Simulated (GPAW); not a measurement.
## Electronic structure of InGaTe2 in real space

Input file:

```
from ase import Atoms
from ase.dft.bandgap import bandgap
from ase.io import write
from ase.units import Bohr, GPa
from gpaw import GPAW, PW, setup_paths
from gpaw.elf import elf_from_dft_calculation

setup_paths.insert(0, '.')

atoms = Atoms(['Te', 'Te', 'Te', 'Te', 'In', 'In', 'Ga', 'Ga'],
              cell=[[-4.285169, 4.285169, 3.409848],
                    [4.285169, -4.285169, 3.409848],
                    [4.285169, 4.285169, -3.409848]],
              scaled_positions=[[0.328673, 0.828673, 0.157346],
                                [0.828673, 0.671327, 0.5],
                                [0.171327, 0.328673, 0.5],
                                [0.671327, 0.171327, 0.842654],
                                [0.75, 0.75, 0.0],
                                [0.25, 0.25, 0.0],
                                [0.25, 0.75, 0.5],
                                [0.75, 0.25, 0.5]],
              pbc=True)

calc = GPAW(mode=PW(600),
            xc='PBEsol',
            kpts={'size': (5, 5, 5), 'gamma': True},
            occupations={'name': 'fermi-dirac', 'width': 0.05},
            nbands=47,
            convergence={'density': 1e-05, 'energy': 1e-05},
            maxiter=150,
            txt='gpaw.txt')
atoms.calc = calc
energy = atoms.get_potential_energy()
forces = atoms.get_forces()
stress = atoms.get_stress()
calc.write('gs.gpw')
write('result.traj', atoms)
print(f'Energy: {energy:.6f} eV')
print('Forces (eV/A):')
print(forces.round(4))
print('Stress (GPa):', (stress / GPa).round(3))
print('Fermi level:', round(calc.get_fermi_level(), 4), 'eV')
print(f'Gap: {bandgap(calc)[0]:.4f} eV, direct: {bandgap(calc, direct=True)[0]:.4f} eV')

# fields on the real-space grid
write('density.cube', atoms, data=calc.get_pseudo_density() * Bohr**3)
write('potential.cube', atoms, data=calc.get_electrostatic_potential())
write('elf.cube', atoms, data=elf_from_dft_calculation(calc).data)
```

Command:

```sh
gpaw-setup -f PBEsol Ga In Te
OMP_NUM_THREADS=1 python run.py
```

Below, planes, directions and counts refer to the conventional cell (a = 8.57 Å, b = 8.57 Å, c = 6.82 Å, α = 90.00°, β = 90.00°, γ = 90.00°).

Space group I4/mcm; a structure from a database of computed crystals, not necessarily the ambient phase; computed pressure about −3 GPa in this cell.

All numbers below come from Kohn-Sham DFT of a periodic cell, PBEsol, PAW data sets made by gpaw-setup for the functional (GPAW).

The density is the valence pseudo-density of a PAW calculation; it isn't the true density close to the nuclei.

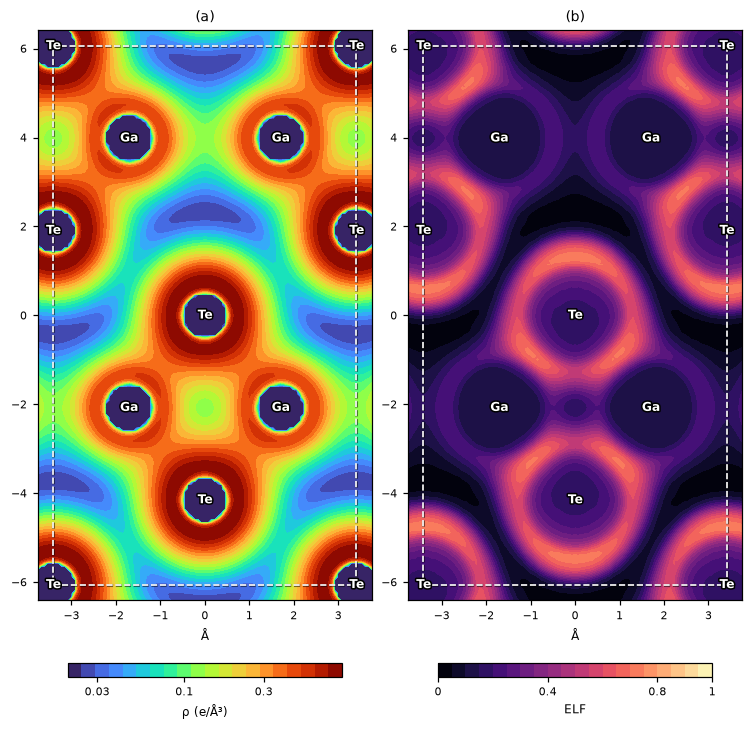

Figure 1. (a) valence charge density (pseudo); (b) ELF on the (110) plane of the conventional cell.

**What do the fields say about this system?**

Atoms in the plane: Te and Ga.
Ga–Te (2.69 Å): the density is about 0.4 e/Å³ at the midpoint; the ELF peaks at about 0.70 in the valence shell of Te, 1.3 Å from its nucleus, and is about 0.70 at the midpoint.
Between the atoms the lowest density in this plane is 0.03 e/Å³.

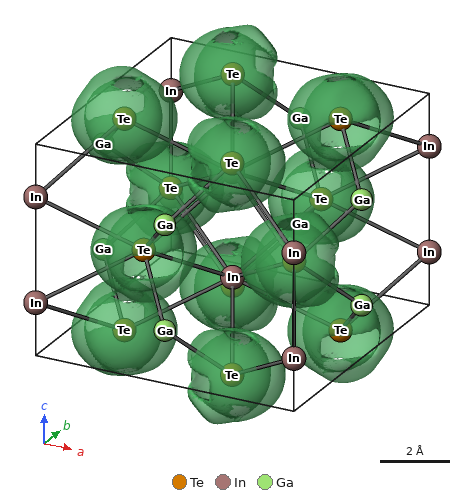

Figure 2. Isosurface of the electron localisation function at 0.6 (green), seen at an oblique angle. Only the valence region is drawn (cores and ρ < 0.01 e/Å³ removed). Sticks mark near contacts.

**What do the ELF domains correspond to?**

The ELF exceeds this value in eight regions on Te in which the atom's valence shell and bonds are merged, counted in one cell of 16 atoms. Regions shared between cells count once. Profiles from the grid: In–Te (3.61 Å): the ELF peaks at about 0.70 in the valence shell of Te, 1.3 Å from its nucleus, and drops to about 0.20 between the two atoms.

The PBEsol single point behind this (8 atoms in its input) took 3 min of wall time on one thread of Arm Neoverse V1. The host was shared with other jobs.
